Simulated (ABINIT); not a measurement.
# PbSe (Clausthalite): G0W0 with ABINIT, start to end, part 2 of 3

Aim: the G0W0 gap of PbSe (Clausthalite) on PBE with spin-orbit coupling, step by step.

ABINIT 10.8.3; PBE and many-body steps on it, plane waves. Known limits of the many-body steps: not at the basis limit; screening runs away on this mesh; bands may be inverted; screening head approximate; coarse k mesh.

So far. Step 2 (Ground state): The gap is direct, at (0.500, 0.000, 0.000).

**3. Bands along the symmetry lines**

Level of this step: DFT, PBE with spin-orbit coupling, plane waves, norm-conserving pseudopotentials (ABINIT).

The cheap functional maps the bands first; the places of the edges decide which points the dearer methods must see.

run.abi reads:

```
acell 3*1.0 Angstrom
rprim 
  -0.000000000000 3.060650000000 3.060650000000
  3.060650000000 0.000000000000 3.060650000000
  3.060650000000 3.060650000000 -0.000000000000
ntypat 2
znucl 82 34
natom 2
typat 1 2
xred 
  0.000000000000 0.000000000000 0.000000000000
  0.500000000000 0.500000000000 0.500000000000
pp_dirpath "pseudos"
pseudos "Pb.upf, Se.upf"
ecut 48
nspinor 2
iscf -2
irdden 1
kptopt 0
nkpt 26
kpt 
  0.00000000 0.00000000 0.00000000
  0.12500000 0.00000000 0.12500000
  0.25000000 0.00000000 0.25000000
  0.37500000 0.00000000 0.37500000
  0.50000000 0.00000000 0.50000000
  0.53125000 0.06250000 0.53125000
  0.56250000 0.12500000 0.56250000
  0.59375000 0.18750000 0.59375000
  0.62500000 0.25000000 0.62500000
  0.37500000 0.37500000 0.75000000
  0.28125000 0.28125000 0.56250000
  0.18750000 0.18750000 0.37500000
  0.09375000 0.09375000 0.18750000
  0.00000000 0.00000000 0.00000000
  0.12500000 0.12500000 0.12500000
  0.25000000 0.25000000 0.25000000
  0.37500000 0.37500000 0.37500000
  0.50000000 0.50000000 0.50000000
  0.50000000 0.43750000 0.56250000
  0.50000000 0.37500000 0.62500000
  0.50000000 0.31250000 0.68750000
  0.50000000 0.25000000 0.75000000
  0.50000000 0.18750000 0.68750000
  0.50000000 0.12500000 0.62500000
  0.50000000 0.06250000 0.56250000
  0.50000000 0.00000000 0.50000000
istwfk *1
nband 62
nbdbuf 6
tolwfr 1e-08
nstep 40
prtwf 0
prtvol 0
indata_prefix "in"
outdata_prefix "out"
tmpdata_prefix "tmp"
```

Run with:

```sh
$ OMP_NUM_THREADS=1 mpirun -n 8 abinit run.abi > log
```

Numbers of over 12 decimals in the logs are rounded to 6 here.

The log of the run:

```text
.Version 10.8.3 of ABINIT. v10.8.2 released Aug 2026.

 Symmetries : space group Fm -3 m (#225); Bravais cF (face-center cubic)
[... echo of the input left out ...]
== DATASET  1 ==================================================================
-   mpi_nproc: 8, omp_nthreads: 1 (-1 if OMP is not activated)

--- !DatasetInfo
iteration_state: {dtset: 1, }
dimensions: {natom: 2, nkpt: 26, mband: 62, nsppol: 1, nspinor: 2, nspden: 1, mpw: 6183, }
cutoff_energies: {ecut:  48.0, pawecutdg:  -1.0, }
electrons: {nelect:   4.60000000E+01, charge:   0.00000000E+00, occopt:   1.00000000E+00, tsmear:   1.00000000E-02, }

 Real(R)+Recip(G) space primitive vectors, cartesian coordinates (Bohr,Bohr^-1):
 R(1)=  0.0000000  5.7837903  5.7837903  G(1)= -0.0864485  0.0864485  0.0864485
 R(2)=  5.7837903  0.0000000  5.7837903  G(2)=  0.0864485 -0.0864485  0.0864485
 R(3)=  5.7837903  5.7837903  0.0000000  G(3)=  0.0864485  0.0864485 -0.0864485
 Unit cell volume ucvol=  3.8696136E+02 bohr^3
 Angles (23,13,12)=  6.00000000E+01  6.00000000E+01  6.00000000E+01 degrees

 getcut: wavevector=  0.0000  0.0000  0.0000  ngfft=  54  54  54
         ecut(hartree)=     48.000   => boxcut(ratio)=   2.11753

--- Pseudopotential description ------------------------------------------------
- Pb Generated using ONCVPSP code by D. R. Hamann
- 82.00000  22.00000  180507                  znucl, zion, pspdat
12 -101130 2 -1 1782                          pspcod,pspxc,lmax,lloc,mmax
     nproj     2     4     4     0
     spin-orbit psp
        nprojso     4     4     0
  pspatm : epsatm=   27.18792780
         --- l  ekb(1:nproj) -->
             0    2.117089   16.591505
             1    7.409904    1.294736    0.011676    0.003946
             2    3.444475    0.437989    0.001358    0.000148
  spin-orbit 1    1.483409   -0.533195    0.099372   -0.022495
  spin-orbit 2    0.179886   -0.057429    0.015711   -0.000831
 pspatm: atomic psp has been read  and splines computed

- Se Generated using ONCVPSP code by D. R. Hamann
- 34.00000  24.00000  180506                  znucl, zion, pspdat
12 -101130 2 -1 1214                          pspcod,pspxc,lmax,lloc,mmax
     nproj     2     2     2     0
     spin-orbit psp
        nprojso     4     3     0
  pspatm : epsatm=   25.40007005
         --- l  ekb(1:nproj) -->
             0   -2.824384    3.559754
             1   -7.178139   -2.429724
[...]
spin-orbit 1    0.229742    0.110085   -0.000668   -0.000080
  spin-orbit 2    0.019957    0.015212   -0.000061
 pspatm: atomic psp has been read  and splines computed

--------------------------------------------------------------------------------

================================================================================
 prteigrs : about to open file out_EIG
 Non-SCF case, kpt    1 (  0.00000  0.00000  0.00000), residuals and eigenvalues=
[...]
5.7328E-01  5.7328E-01
 Non-SCF case, kpt    2 (  0.12500  0.00000  0.12500), residuals and eigenvalues=
[...]
6.0232E-01  6.0253E-01
 Non-SCF case, kpt    3 (  0.25000  0.00000  0.25000), residuals and eigenvalues=
[...]
6.2588E-01  6.2588E-01
[...]
Non-SCF case, kpt   25 (  0.50000  0.06250  0.56250), residuals and eigenvalues=
[...]
7.2961E-01  7.3090E-01
 Non-SCF case, kpt   26 (  0.50000  0.00000  0.50000), residuals and eigenvalues=
[...]
7.3000E-01  7.3287E-01

--- !ResultsGS
iteration_state: {dtset: 1, }
comment   : Summary of ground state results
lattice_vectors:
- [ -0.0000000,   5.7837903,   5.7837903, ]
- [  5.7837903,   0.0000000,   5.7837903, ]
- [  5.7837903,   5.7837903,  -0.0000000, ]
lattice_lengths: [   8.17951,    8.17951,    8.17951, ]
lattice_angles: [ 60.000,  60.000,  60.000, ] # degrees, (23, 13, 12)
lattice_volume:   3.8696136E+02
convergence: {deltae:  0.000E+00, res2:  0.000E+00, residm:  9.987E-09, diffor:  0.000E+00, }
etotal    :  -5.48253043E+02
entropy   :   0.00000000E+00
fermie    :   2.56966165E-01
cartesian_stress_tensor: null
pressure_GPa: null
xred      :
- [  0.0000E+00,   0.0000E+00,   0.0000E+00, Pb]
- [  5.0000E-01,   5.0000E-01,   5.0000E-01, Se]
cartesian_forces: null
force_length_stats: {min: null, max: null, mean: null, }

 Integrated electronic density in atomic spheres:
 ------------------------------------------------
 Atom  Sphere_radius  Integrated_density
[...]
================================================================================

 ----iterations are completed or convergence reached----

 Mean square residual over all n,k,spin=   45.779E-10; max=  99.874E-10
 reduced coordinates (array xred) for    2 atoms
       0.000000000000      0.000000000000      0.000000000000
       0.500000000000      0.500000000000      0.500000000000

 cartesian coordinates (angstrom) at end:
    1      0.000000     0.000000     0.000000
    2      3.060650     3.060650     3.060650
 length scales=  1.889726125908  1.889726125908  1.889726125908 bohr
              =  1.000000000000  1.000000000000  1.000000000000 angstroms
 prteigrs : about to open file out_EIG
 Eigenvalues (hartree) for nkpt=  26  k points:
 kpt#   1, nband= 62, wtk=  1.00000, kpt=  0.0000  0.0000  0.0000 (reduced coord)
[...]
kpt#   2, nband= 62, wtk=  1.00000, kpt=  0.1250  0.0000  0.1250 (reduced coord)
[...]
kpt#   3, nband= 62, wtk=  1.00000, kpt=  0.2500  0.0000  0.2500 (reduced coord)
[...]
kpt#  25, nband= 62, wtk=  1.00000, kpt=  0.5000  0.0625  0.5625 (reduced coord)
[...]
0.68579    0.68579    0.71030    0.71031    0.72961    0.73090
 kpt#  26, nband= 62, wtk=  1.00000, kpt=  0.5000  0.0000  0.5000 (reduced coord)
[...]
0.07740    0.07740    0.13280    0.13280    0.15060    0.15060    0.40066    0.40066
   0.43035    0.43035    0.48913    0.48913    0.49165    0.49165    0.68049    0.68049
   0.69276    0.69276    0.72906    0.72925    0.73000    0.73287

== END DATASET(S) ==============================================================
================================================================================

 -outvars: echo values of variables after computation  --------
            nband          62
             nkpt          26
          spgroup         225
 [... the other variables as echoed above ...]

 Calculation completed.
```

The job ended after 52 s (8 MPI ranks of AMD EPYC 9R45, shared host; peak memory 1 GiB).

Numbers from this step:

```yaml
gap: 0.1720 eV
k_of_the_valence_top: 0.5, 0.5, 0.5
k_of_the_conduction_bottom: 0.5, 0.5, 0.5
least_direct_gap: 0.1720 eV
```

The gap is 0.172 eV, as in the run before at this level.

The electronic bands at the labelled points (eV, zero at the top of the highest filled band):

| point | band 43 | band 44 | band 45 | band 46 | band 47 | band 48 | band 49 | band 50 |
| --- | --- | --- | --- | --- | --- | --- | --- | --- |
| Γ | -1.59 | -1.59 | -1.59 | -1.59 | 3.25 | 3.25 | 5.61 | 5.61 |
| X | -3.38 | -3.38 | -2.89 | -2.89 | 3.91 | 3.91 | 4.72 | 4.72 |
| U | -2.73 | -2.73 | -2.17 | -2.17 | 3.15 | 3.15 | 4.28 | 4.28 |
| jump to K | -2.73 | -2.73 | -2.17 | -2.17 | 3.15 | 3.15 | 4.28 | 4.28 |
| Γ | -1.59 | -1.59 | -1.59 | -1.59 | 3.25 | 3.25 | 5.61 | 5.61 |
| L | -1.27 | -1.27 | 0.00 | 0.00 | 0.17 | 0.17 | 1.57 | 1.57 |
| W | -4.02 | -4.02 | -0.68 | -0.68 | 1.86 | 1.86 | 5.00 | 5.00 |
| X | -3.38 | -3.38 | -2.89 | -2.89 | 3.91 | 3.91 | 4.72 | 4.72 |

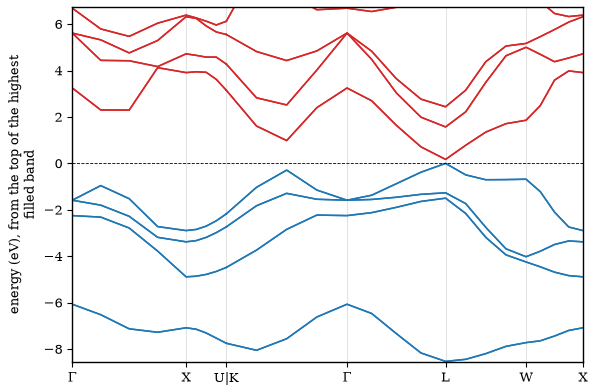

Electronic bands along the path; lines of filled and empty bands in two colours.

**4. Empty states on the mesh, 4×4×4 mesh, 224 bands**

The sums over transitions need many empty states on a uniform mesh; this step solves for them.

run.abi reads:

```
acell 3*1.0 Angstrom
rprim 
  -0.000000000000 3.060650000000 3.060650000000
  3.060650000000 0.000000000000 3.060650000000
  3.060650000000 3.060650000000 -0.000000000000
ntypat 2
znucl 82 34
natom 2
typat 1 2
xred 
  0.000000000000 0.000000000000 0.000000000000
  0.500000000000 0.500000000000 0.500000000000
pp_dirpath "pseudos"
pseudos "Pb.upf, Se.upf"
ecut 48
nspinor 2
ngkpt 4 4 4
nshiftk 1
shiftk 0 0 0
kptopt 1
chksymbreak 0
iscf -2
irdden 1
istwfk *1
nband 224
nbdbuf 20
tolwfr 1e-09
nstep 60
prtvol 0
indata_prefix "in"
outdata_prefix "out"
tmpdata_prefix "tmp"
```

The log of the run:

```text
.Version 10.8.3 of ABINIT. v10.8.2 released Aug 2026.

 Symmetries : space group Fm -3 m (#225); Bravais cF (face-center cubic)
[... echo of the input left out ...]
== DATASET  1 ==================================================================
-   mpi_nproc: 8, omp_nthreads: 1 (-1 if OMP is not activated)

--- !DatasetInfo
iteration_state: {dtset: 1, }
dimensions: {natom: 2, nkpt: 8, mband: 224, nsppol: 1, nspinor: 2, nspden: 1, mpw: 6183, }
cutoff_energies: {ecut:  48.0, pawecutdg:  -1.0, }
electrons: {nelect:   4.60000000E+01, charge:   0.00000000E+00, occopt:   1.00000000E+00, tsmear:   1.00000000E-02, }

 Real(R)+Recip(G) space primitive vectors, cartesian coordinates (Bohr,Bohr^-1):
 R(1)=  0.0000000  5.7837903  5.7837903  G(1)= -0.0864485  0.0864485  0.0864485
 R(2)=  5.7837903  0.0000000  5.7837903  G(2)=  0.0864485 -0.0864485  0.0864485
 R(3)=  5.7837903  5.7837903  0.0000000  G(3)=  0.0864485  0.0864485 -0.0864485
 Unit cell volume ucvol=  3.8696136E+02 bohr^3
 Angles (23,13,12)=  6.00000000E+01  6.00000000E+01  6.00000000E+01 degrees

 getcut: wavevector=  0.0000  0.0000  0.0000  ngfft=  54  54  54
         ecut(hartree)=     48.000   => boxcut(ratio)=   2.11753

--- Pseudopotential description ------------------------------------------------
- Pb Generated using ONCVPSP code by D. R. Hamann
- 82.00000  22.00000  180507                  znucl, zion, pspdat
12 -101130 2 -1 1782                          pspcod,pspxc,lmax,lloc,mmax
     nproj     2     4     4     0
     spin-orbit psp
        nprojso     4     4     0
  pspatm : epsatm=   27.18792780
         --- l  ekb(1:nproj) -->
             0    2.117089   16.591505
             1    7.409904    1.294736    0.011676    0.003946
             2    3.444475    0.437989    0.001358    0.000148
  spin-orbit 1    1.483409   -0.533195    0.099372   -0.022495
  spin-orbit 2    0.179886   -0.057429    0.015711   -0.000831
 pspatm: atomic psp has been read  and splines computed

- Se Generated using ONCVPSP code by D. R. Hamann
- 34.00000  24.00000  180506                  znucl, zion, pspdat
12 -101130 2 -1 1214                          pspcod,pspxc,lmax,lloc,mmax
     nproj     2     2     2     0
     spin-orbit psp
        nprojso     4     3     0
  pspatm : epsatm=   25.40007005
         --- l  ekb(1:nproj) -->
             0   -2.824384    3.559754
             1   -7.178139   -2.429724
[...]
spin-orbit 1    0.229742    0.110085   -0.000668   -0.000080
  spin-orbit 2    0.019957    0.015212   -0.000061
 pspatm: atomic psp has been read  and splines computed

--------------------------------------------------------------------------------

================================================================================
 prteigrs : about to open file out_EIG
 Non-SCF case, kpt    1 (  0.00000  0.00000  0.00000), residuals and eigenvalues=
  3.31E-10  8.49E-10  1.08E-10  1.49E-10  1.27E-10  1.60E-10  1.40E-10  1.63E-10
  2.17E-10  9.48E-10  5.82E-10  9.57E-10  2.04E-10  3.04E-10  5.80E-10  8.20E-10
  1.16E-10  1.43E-10  1.17E-10  1.33E-10  1.02E-10  1.66E-10  8.76E-11  1.09E-10
[...]
-7.3713E+00 -7.3713E+00 -5.2937E+00 -5.2937E+00 -5.0779E+00 -5.0779E+00
 -5.0779E+00 -5.0779E+00 -4.8503E+00 -4.8503E+00 -3.3228E+00 -3.3228E+00
 -2.5022E+00 -2.5022E+00 -2.5022E+00 -2.5022E+00 -1.4998E+00 -1.4998E+00
[...]
2.7111E+00  2.7111E+00  2.7111E+00  2.7111E+00  2.7805E+00  2.7805E+00
  2.7836E+00  2.7836E+00  2.7836E+00  2.7836E+00  2.8245E+00  2.8247E+00
  2.8282E+00  2.8363E+00
 prteigrs : prtvol=0 or 1, do not print more k-points.

--- !ResultsGS
iteration_state: {dtset: 1, }
comment   : Summary of ground state results
lattice_vectors:
- [ -0.0000000,   5.7837903,   5.7837903, ]
- [  5.7837903,   0.0000000,   5.7837903, ]
- [  5.7837903,   5.7837903,  -0.0000000, ]
lattice_lengths: [   8.17951,    8.17951,    8.17951, ]
lattice_angles: [ 60.000,  60.000,  60.000, ] # degrees, (23, 13, 12)
lattice_volume:   3.8696136E+02
convergence: {deltae:  0.000E+00, res2:  0.000E+00, residm:  9.998E-10, diffor:  0.000E+00, }
etotal    :  -5.48253043E+02
entropy   :   0.00000000E+00
fermie    :   2.56966165E-01
cartesian_stress_tensor: null
pressure_GPa: null
xred      :
- [  0.0000E+00,   0.0000E+00,   0.0000E+00, Pb]
- [  5.0000E-01,   5.0000E-01,   5.0000E-01, Se]
cartesian_forces: null
force_length_stats: {min: null, max: null, mean: null, }

 Integrated electronic density in atomic spheres:
 ------------------------------------------------
 Atom  Sphere_radius  Integrated_density
[...]
================================================================================

 ----iterations are completed or convergence reached----

 Mean square residual over all n,k,spin=   39.847E-11; max=  99.979E-11
 reduced coordinates (array xred) for    2 atoms
       0.000000000000      0.000000000000      0.000000000000
       0.500000000000      0.500000000000      0.500000000000

 cartesian coordinates (angstrom) at end:
    1      0.000000     0.000000     0.000000
    2      3.060650     3.060650     3.060650
 length scales=  1.889726125908  1.889726125908  1.889726125908 bohr
              =  1.000000000000  1.000000000000  1.000000000000 angstroms
 prteigrs : about to open file out_EIG
 Eigenvalues (hartree) for nkpt=   8  k points:
 kpt#   1, nband=224, wtk=  0.01563, kpt=  0.0000  0.0000  0.0000 (reduced coord)
[...]
2.71106    2.71106    2.71106    2.71106    2.71106    2.71106    2.78045    2.78046
   2.78359    2.78360    2.78360    2.78362    2.82454    2.82472    2.82817    2.83635
 prteigrs : prtvol=0 or 1, do not print more k-points.

== END DATASET(S) ==============================================================
================================================================================

 -outvars: echo values of variables after computation  --------
            nband         224
             nkpt           8
          spgroup         225
 [... the other variables as echoed above ...]

 Calculation completed.
```

Wall time 1.8 min (8 MPI ranks); peak memory 1 GiB; 15 min of CPU time.

This step gave:

```
gap                                                           : 0.1717 eV
k of the valence top                                          : 0.5, 0, 0
k of the conduction bottom                                    : 0.5, 0, 0
least direct gap                                              : 0.1717 eV
k points computed                                             : 8
lowest point of the top converged band, above the valence top : 62.5489 eV
```

On this mesh the gap is 0.172 eV.

**5. Screening, 4×4×4 mesh, 204 bands, screening to 119.7 eV**

The RPA dielectric matrix is built and inverted for each q.

This step: RPA screening on PBE with spin-orbit coupling, plane waves, norm-conserving pseudopotentials.

Edit run.abi of step 4 so:

```diff
@@ -21,10 +21,11 @@
 chksymbreak 0
-iscf -2
-irdden 1
 istwfk *1
-nband 224
-nbdbuf 20
-tolwfr 1e-09
-nstep 60
-prtvol 0
+occopt 1
+irdwfk 1
+optdriver 3
+nband 204
+ecuteps 4.4
+inclvkb 0
+awtr 1
+symchi 1
 indata_prefix "in"
```

The log of the run:

```text
.Version 10.8.3 of ABINIT. v10.8.2 released Aug 2026.

 Symmetries : space group Fm -3 m (#225); Bravais cF (face-center cubic)
[... echo of the input left out ...]
== DATASET  1 ==================================================================
-   mpi_nproc: 8, omp_nthreads: 1 (-1 if OMP is not activated)

--- !DatasetInfo
iteration_state: {dtset: 1, }
dimensions: {natom: 2, nkpt: 8, mband: 204, nsppol: 1, nspinor: 2, nspden: 1, mpw: 6183, }
cutoff_energies: {ecut:  48.0, pawecutdg:  -1.0, }
electrons: {nelect:   4.60000000E+01, charge:   0.00000000E+00, occopt:   1.00000000E+00, tsmear:   1.00000000E-02, }

 SCREENING: Calculation of the susceptibility and dielectric matrices

 Based on a program developped by R.W. Godby, V. Olevano, G. Onida, and L. Reining.
 Incorporated in ABINIT by V. Olevano, G.-M. Rignanese, and M. Torrent.
.Using double precision arithmetic ; gwpc =  8

[... cell and pseudopotentials left out ...]
--------------------------------------------------------------------------------

 ==== K-mesh for the wavefunctions ====
 Number of points in the irreducible wedge :     8
[... list of points left out ...]
 Together with 48 symmetry operations and time-reversal symmetry
 yields    64 points in the full Brillouin Zone.

 ==== Q-mesh for the screening function ====
 Number of points in the irreducible wedge :     8
[... list of points left out ...]
 Together with 48 symmetry operations and time-reversal symmetry
 yields    64 points in the full Brillouin Zone.

 setmesh: FFT mesh size selected  =    36x   36x   36
          total number of points  =        46656

 vcoul_init : cutoff-mode = AUXILIARY_FUNCTION
 q-points for optical limit:   1
     1)      0.000010    0.000020    0.000030

- screening: taking advantage of time-reversal symmetry
- Maximum band index for partially occupied states nbvw = 46
- Remaining bands to be divided among processors   nbcw = 158
- Number of bands treated by each node ~19

 Number of electrons calculated from density =   46.0000; Expected =   46.0000
 average of density, n =  0.118875
 r_s =    1.2617
 omega_plasma =   33.2584 [eV]

 calculating chi0 at frequencies [eV] :
  1    0.000000E+00    0.000000E+00
  2    0.000000E+00    3.325835E+01

--------------------------------------------------------------------------------
  q-point number  1        q = ( 0.000000, 0.000000, 0.000000) [r.l.u.]
--------------------------------------------------------------------------------
[... chi0 elements left out ...]
 For q-point:  0.000010 0.000020 0.000030
  dielectric constant =   1.36678E+03
  dielectric constant without local fields =   1.44239E+03

  Average fulfillment of the sum rule on Im[epsilon] for q-point    1 :     46.83  [%]
[... wings left out ...]
  q-point number  2        q = ( 0.250000, 0.000000, 0.000000) [r.l.u.]
--------------------------------------------------------------------------------
[... chi0 elements left out ...]
  Average fulfillment of the sum rule on Im[epsilon] for q-point    2 :     58.63  [%]

 [... 6 further q-points ...]
```

Wall time 2.3 min (8 MPI ranks); peak memory 7.6 GiB.

This step gave:

* ε∞ with local fields, on this mesh, along the program's q direction: 1367
* the same without local fields: 1442
* plasma frequency: 33.26 eV
* plane waves in the screening matrix: 169

Local fields lower ε∞ by 5 %. The value itself is an artefact of the mesh, where one narrow direct gap carries too much weight.

(Part 2 of 3 ends here.)

[Paths, hosts, dates, memory and timing lines, banners, echoed tables and standing remarks are left out of the program output.]

[Logs are printed without paths, hosts, clocks, repeated set-up lines and the standing remarks that a program may print on its own settings, such as how far it seeks lower states.]

[Runs of the session that timed out or met a known fault of the program may be left out.]

[Hosts, paths, dates, database ids (printed as entryN), source tags and the programs' standing remarks are cut or masked in the printed files.]

[G0W0 gaps are taken among the corrected bands and points alone; a level outside them can change the order at an edge.]

[Where the unnamed code stands beside ABINIT at settings called matched, ABINIT's density can come from a denser mesh and the files from another edition; pairs whose starting gaps differed by over 0.03 eV were left out, so agreement reads better than it is.]
